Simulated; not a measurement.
**Geometry relaxation of ZnHCl**

System: ZnHCl.
Method: RKS PBE0-D4/def2-TZVP.

Figures and captions count atoms from 1; the log counts them from 0 in places.

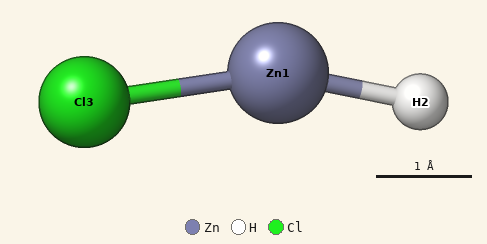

The starting structure (ball-and-stick view, seen at a tilt; atoms are numbered from 1 in the order of the input). Sticks mark near contacts. Bond lengths as drawn: Cl–Zn 2.11 Å and H–Zn 1.56 Å.

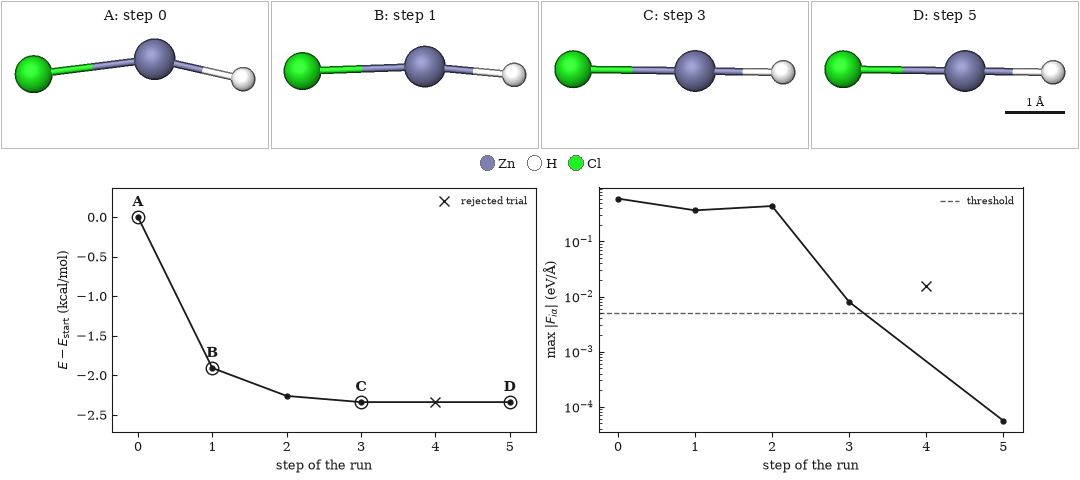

Frames of the relaxation (ball-and-stick view, seen at a tilt) above the curves, on which the letters mark them (the first geometry is step 0 here and step 1 in the log).

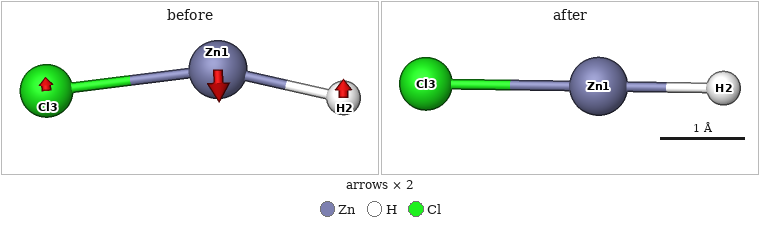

Before (left) and after (right) the relaxation, at one scale (ball-and-stick view, seen at a tilt). The red arrows give the displacements, magnified 2 times. Over 5 geometry steps the energy falls by 2.34 kcal/mol. Largest force component: 0.6 eV/Å at the start, under 0.0001 eV/Å at the end. The line search rejected the trial step at point 4 (counted from 0) and went back. Zn1 moves most after the best rigid fit: 0.20 Å. By element the largest moves are Zn 0.20 Å, H 0.12 Å, Cl 0.08 Å. Distances before and after: Zn1–H2 1.563 → 1.520 Å. Among the angles that change: H2–Zn1–Cl3 160.5° → 180.0°. (Atoms are counted from 1 in the order of the input.)

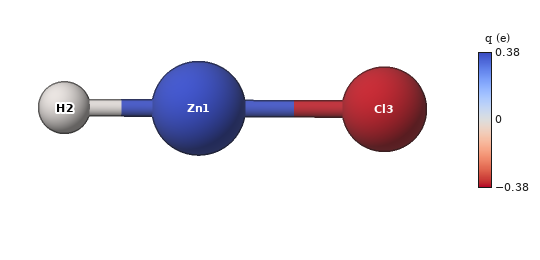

Mulliken charges, as the colour of each atom (ball-and-stick view, seen on its broad side; atoms are numbered from 1 in the order of the input; Mulliken charges depend strongly on the basis). By element: Zn +0.37, H −0.01 and Cl −0.36 e.

The input that produced these results follows, with the program's output.

Input
```yaml
crystal:
  periodic: [false, false, false]
  atoms:
    - {symbol: Zn, position_ang: [-0.664983, -0.215389, -1.085491]}
    - {symbol: H, position_ang: [0.896852, -0.266632, -1.088494]}
    - {symbol: Cl, position_ang: [-2.654367, -0.300279, -1.769701]}
basis:
  gaussian: {orbitals: def2-TZVP}
hamiltonian: {xc: pbe0, dispersion: d4}
relax: {f_tol: 0.005, max_steps: 200}
```

Launch command:
```bash
dft run in.yaml --threads 8 --pin off --events-out ev --progress --plain --max-ram 19148MiB
```

The program's output
```
Functional definition: PBE0
  name "PBE0"
  cite "Adamo & Barone, J. Chem. Phys. 110, 6158 (1999) doi:10.1063/1.478522"
  cite "Perdew, Burke & Ernzerhof, Phys. Rev. Lett. 77, 3865 (1996) doi:10.1103/PhysRevLett.77.3865"
  parent pbe
  parameter a = 0.25
  parameter kappa = 0.804
  parameter beta = 0.06672455060314922
  exchange = (1 - a)*pbe_x(kappa = kappa, mu = beta*pi^2/3) + a*exact_x
  correlation = pbe_c(beta = beta)
734 factors; integrals over basis functions are off by at most 6.3e-4 eV
mean field evaluation 1: about -60947.5924 eV, gradient 3.6e1 eV
mean field evaluation 2: about -60945.0125 eV, gradient 7.0e1 eV
mean field evaluation 4: about -60949.2975 eV, gradient 1.3e0 eV
mean field evaluation 8: about -60949.3709 eV, gradient 1.0e-1 eV
mean field evaluation 16: about -60949.3709 eV, gradient 2.8e-5 eV
mean field -60949.37088330 eV, -2239.8480669938 hartree, gradient 2.8e-5 eV, S^2 0.000000; 0 other end points of the search recorded, 0 dependent functions left out
the calculation of the forces begins
reference -60949.37091159 eV, -2239.8480680336 hartree; 24, 24 occupied and 67, 67 virtual orbitals, 734 factors
relax step   1: F+E_penalty+E_count = -60949.40458090 eV  Δ(F+E_penalty+E_count) = +0.000e0 eV  max|allowed force component| = 5.999e-1 eV/Å  Δτ_max = 0.0000 Å  (27 SCF iters, accepted)
these checks for a lower state are left out or cut short: starts, cluster_reference, orbital_swaps, neighbouring_geometries, increment
734 factors; integrals over basis functions are off by at most 5.5e-4 eV
mean field -60949.45369162 eV, -2239.8511101434 hartree, gradient 1.9e-5 eV, S^2 0.000000; 0 other end points of the search recorded, 0 dependent functions left out
the calculation of the forces begins
reference -60949.45371987 eV, -2239.8511111815 hartree; 24, 24 occupied and 67, 67 virtual orbitals, 734 factors
relax step   2: F+E_penalty+E_count = -60949.48728118 eV  Δ(F+E_penalty+E_count) = -8.270e-2 eV  max|allowed force component| = 3.675e-1 eV/Å  Δτ_max = 0.1257 Å  (30 SCF iters, accepted)
these checks for a lower state are left out or cut short: starts, cluster_reference, orbital_swaps, neighbouring_geometries, increment
734 factors; integrals over basis functions are off by at most 4.9e-4 eV
mean field evaluation 32: about -60949.4688 eV, gradient 2.0e-5 eV
mean field -60949.46881792 eV, -2239.8516660246 hartree, gradient 2.0e-5 eV, S^2 0.000000; 0 other end points of the search recorded, 0 dependent functions left out
the calculation of the forces begins
reference -60949.46884618 eV, -2239.8516670633 hartree; 24, 24 occupied and 67, 67 virtual orbitals, 734 factors
relax step   3: F+E_penalty+E_count = -60949.50258512 eV  Δ(F+E_penalty+E_count) = -1.530e-2 eV  max|allowed force component| = 4.393e-1 eV/Å  Δτ_max = 0.0723 Å  (31 SCF iters, accepted)
these checks for a lower state are left out or cut short: starts, cluster_reference, orbital_swaps, neighbouring_geometries, increment
734 factors; integrals over basis functions are off by at most 4.6e-4 eV
mean field -60949.47219710 eV, -2239.8517902074 hartree, gradient 2.1e-5 eV, S^2 0.000000; 0 other end points of the search recorded, 0 dependent functions left out
the calculation of the forces begins
reference -60949.47222542 eV, -2239.8517912479 hartree; 24, 24 occupied and 67, 67 virtual orbitals, 734 factors
relax step   4: F+E_penalty+E_count = -60949.50598204 eV  Δ(F+E_penalty+E_count) = -3.397e-3 eV  max|allowed force component| = 8.002e-3 eV/Å  Δτ_max = 0.0104 Å  (32 SCF iters, accepted)
these checks for a lower state are left out or cut short: starts, cluster_reference, orbital_swaps, neighbouring_geometries, increment
734 factors; integrals over basis functions are off by at most 4.5e-4 eV
mean field -60949.47217124 eV, -2239.8517892571 hartree, gradient 6.9e-6 eV, S^2 0.000000; 0 other end points of the search recorded, 0 dependent functions left out
the calculation of the forces begins
reference -60949.47219956 eV, -2239.8517902978 hartree; 24, 24 occupied and 67, 67 virtual orbitals, 734 factors
relax step   5: F+E_penalty+E_count = -60949.50597136 eV  Δ(F+E_penalty+E_count) = +1.068e-5 eV  max|allowed force component| = 1.527e-2 eV/Å  Δτ_max = 0.0015 Å  (24 SCF iters, rejected (line search))
these checks for a lower state are left out or cut short: starts, cluster_reference, orbital_swaps, neighbouring_geometries, increment
734 factors; integrals over basis functions are off by at most 4.6e-4 eV
mean field -60949.47219543 eV, -2239.8517901459 hartree, gradient 3.9e-5 eV, S^2 0.000000; 0 other end points of the search recorded, 0 dependent functions left out
the calculation of the forces begins
reference -60949.47222374 eV, -2239.8517911865 hartree; 24, 24 occupied and 67, 67 virtual orbitals, 734 factors
relax step   6: F+E_penalty+E_count = -60949.50598525 eV  Δ(F+E_penalty+E_count) = -3.215e-6 eV  max|allowed force component| = 5.586e-5 eV/Å  Δτ_max = 0.0005 Å  (20 SCF iters, accepted)
734 factors; integrals over basis functions are off by at most 4.6e-4 eV
mean field evaluation 64: about -60949.4722 eV, gradient 8.3e-3 eV
mean field -60949.47219543 eV, -2239.8517901459 hartree, gradient 3.9e-5 eV, S^2 0.000000; 1 other end points of the search recorded, 0 dependent functions left out
the calculation of the forces begins
reference -60949.47222374 eV, -2239.8517911865 hartree; 24, 24 occupied and 67, 67 virtual orbitals, 734 factors
Total energy: -60949.50601357 eV, -2239.8530329396 hartree
Atom 0 at    -0.617269    -0.258572    -1.276272 Å, force     0.000029    -0.000007    -0.000027 eV/Å
Atom 1 at     0.872885    -0.241400    -0.976439 Å, force    -0.000056     0.000004     0.000008 eV/Å
Atom 2 at    -2.678114    -0.282328    -1.690975 Å, force     0.000026     0.000003     0.000019 eV/Å
Dipole moment:     0.356538     0.004112     0.071753 e Å
```

Trajectory as extended XYZ (Å, eV, eV/Å), 6 frames, from step=1 to step=6
```
3
Properties=species:S:1:pos:R:3:forces:R:3 step=1 energy=-60949.40458
Zn   -0.6650   -0.2154   -1.0855    0.5999  -0.1381  -0.5437
H     0.8969   -0.2666   -1.0885   -0.4987   0.0870   0.3245
Cl   -2.6544   -0.3003   -1.7697   -0.1012   0.0511   0.2192
3
Properties=species:S:1:pos:R:3:forces:R:3 step=2 energy=-60949.48728
Zn   -0.6364   -0.2424   -1.2049    0.2335  -0.0532  -0.2092
H     0.8989   -0.2506   -1.0150   -0.3675   0.0295   0.0807
Cl   -2.6850   -0.2893   -1.7239    0.1341   0.0237   0.1285
3
Properties=species:S:1:pos:R:3:forces:R:3 step=3 energy=-60949.50259
Zn   -0.6278   -0.2579   -1.2749    0.4393   0.0027   0.0775
H     0.8782   -0.2418   -0.9774   -0.2059  -0.0009  -0.0345
Cl   -2.6729   -0.2826   -1.6913   -0.2334  -0.0018  -0.0430
3
Properties=species:S:1:pos:R:3:forces:R:3 step=4 energy=-60949.50598
Zn   -0.6175   -0.2585   -1.2759    0.0042  -0.0002  -0.0005
H     0.8734   -0.2414   -0.9766   -0.0080   0.0001  -0.0008
Cl   -2.6784   -0.2824   -1.6912    0.0038   0.0002   0.0013
3
Properties=species:S:1:pos:R:3:forces:R:3 step=5 energy=-60949.50597 accepted=F
Zn   -0.6172   -0.2587   -1.2770    0.0039   0.0005   0.0030
H     0.8719   -0.2413   -0.9762    0.0114  -0.0001   0.0010
Cl   -2.6772   -0.2823   -1.6905   -0.0153  -0.0004  -0.0040
3
Properties=species:S:1:pos:R:3:forces:R:3 step=6 energy=-60949.50599
Zn   -0.6173   -0.2586   -1.2763    0.0000   0.0000   0.0000
H     0.8729   -0.2414   -0.9764   -0.0001   0.0000   0.0000
Cl   -2.6781   -0.2823   -1.6910    0.0000   0.0000   0.0000
```

Summary

```csv
quantity,value
outcome,converged
total energy,−60949.5060 eV
mean-field energy,−60949.4722 eV
dispersion energy,−0.0338 eV
SCF solution under orbital rotations,stable
largest force (length of the vector) at the end,under 0.001 eV/Å
dipole moment,1.75 D
hardware,"8 threads of Intel Xeon, 31 GiB of memory available, shared host"
wall time,2.9 s (CPU time 16 s)
peak memory,0.45 GiB
```
